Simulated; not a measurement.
Geometry relaxation of H$_{2}$

- system: H$_{2}$
- method: RKS PBE0-D4/def2-TZVP

Figures and captions count atoms from 1; the log counts them from 0 in places.

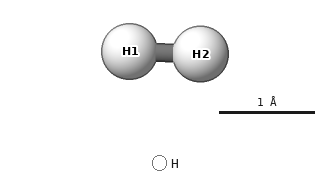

*The structure as given in the input (ball-and-stick view, seen at a tilt; atoms are numbered from 1 in the order of the input).*

**Input file**
```yaml
crystal:
  periodic: [false, false, false]
  atoms:
    - {symbol: H, position_ang: [1.149096, 1.274601, 1.169311]}
    - {symbol: H, position_ang: [0.503064, 1.650144, 1.109393]}
basis:
  gaussian: {orbitals: def2-TZVP}
hamiltonian: {xc: pbe0, dispersion: d4}
relax: {f_tol: 0.005, max_steps: 200}
```

Run on 4 threads of Arm Neoverse V1, 23 GiB of memory available, shared host.

Launched with:
```bash
dft run in.yaml --threads 4 --pin off --events-out ev --progress --plain --max-ram 9574MiB
```

**Log**
```
Functional definition: PBE0
  name "PBE0"
  cite "Adamo & Barone, J. Chem. Phys. 110, 6158 (1999) doi:10.1063/1.478522"
  cite "Perdew, Burke & Ernzerhof, Phys. Rev. Lett. 77, 3865 (1996) doi:10.1103/PhysRevLett.77.3865"
  parent pbe
  parameter a = 0.25
  parameter kappa = 0.804
  parameter beta = 0.06672455060314922
  exchange = (1 - a)*pbe_x(kappa = kappa, mu = beta*pi^2/3) + a*exact_x
  correlation = pbe_c(beta = beta)
88 factors; their error is unknown
mean field evaluation 1: about -31.7051 eV, gradient 5.0e0 eV
mean field evaluation 2: about -31.7886 eV, gradient 7.3e-1 eV
mean field evaluation 4: about -31.7884 eV, gradient 5.9e-2 eV
mean field evaluation 8: about -31.7884 eV, gradient 1.7e-5 eV
mean field -31.78842735 eV, -1.1682031580 hartree, gradient 1.7e-5 eV, S^2 0.000000; 0 other end points of the search recorded, 0 dependent functions left out
the calculation of the forces begins
reference -31.78844323 eV, -1.1682037418 hartree; 1, 1 occupied and 11, 11 virtual orbitals, 88 factors
relax step   1: F+E_penalty+E_count = -31.79003514 eV  Δ(F+E_penalty+E_count) = +0.000e0 eV  max|allowed force component| = 1.088e-1 eV/Å  Δτ_max = 0.0000 Å  (15 SCF iters, accepted)
these checks for a lower state are left out or cut short: starts, cluster_reference, orbital_swaps, neighbouring_geometries, increment
88 factors; their error is unknown
mean field evaluation 16: about -31.7887 eV, gradient 8.2e-6 eV
mean field -31.78865265 eV, -1.1682114379 hartree, gradient 8.2e-6 eV, S^2 0.000000; 0 other end points of the search recorded, 0 dependent functions left out
the calculation of the forces begins
reference -31.78866852 eV, -1.1682120209 hartree; 1, 1 occupied and 11, 11 virtual orbitals, 88 factors
relax step   2: F+E_penalty+E_count = -31.79025922 eV  Δ(F+E_penalty+E_count) = -2.241e-4 eV  max|allowed force component| = 2.099e-3 eV/Å  Δτ_max = 0.0017 Å  (18 SCF iters, accepted)
88 factors; their error is unknown
mean field -31.78865265 eV, -1.1682114379 hartree, gradient 8.1e-6 eV, S^2 0.000000; 1 other end points of the search recorded, 0 dependent functions left out
the calculation of the forces begins
reference -31.78866852 eV, -1.1682120209 hartree; 1, 1 occupied and 11, 11 virtual orbitals, 88 factors
Total energy: -31.79027508 eV, -1.1682710609 hartree
Atom 0 at     1.147601     1.275470     1.169172 Å, force    -0.002100     0.001220    -0.000195 eV/Å
Atom 1 at     0.504559     1.649275     1.109532 Å, force     0.002100    -0.001220     0.000195 eV/Å
Dipole moment:    -0.000000     0.000000    -0.000000 e Å
```

**Trajectory as extended XYZ (Å, eV, eV/Å), 2 frames, from step=1 to step=2**
```
2
Properties=species:S:1:pos:R:3:forces:R:3 step=1 energy=-31.79003
H     1.1491    1.2746    1.1693   -0.1088   0.0633  -0.0101
H     0.5031    1.6501    1.1094    0.1088  -0.0633   0.0101
2
Properties=species:S:1:pos:R:3:forces:R:3 step=2 energy=-31.79026
H     1.1476    1.2755    1.1692   -0.0021   0.0012  -0.0002
H     0.5046    1.6493    1.1095    0.0021  -0.0012   0.0002
```

**Key numbers**

- outcome: converged
- total energy: −31.7903 eV
- mean-field energy: −31.7887 eV
- dispersion energy: −0.0016 eV
- SCF solution under orbital rotations: stable
- largest force (length of the vector) at the end: 0.002 eV/Å
- dipole moment: 0.00 D
- peak memory: 0.48 GiB

The PBE0-D4/def2-TZVP relaxation behind this (2 atoms in its input) took 0.15 s of wall time on 4 threads of Arm Neoverse V1. The machine was shared, and the program was a development build.
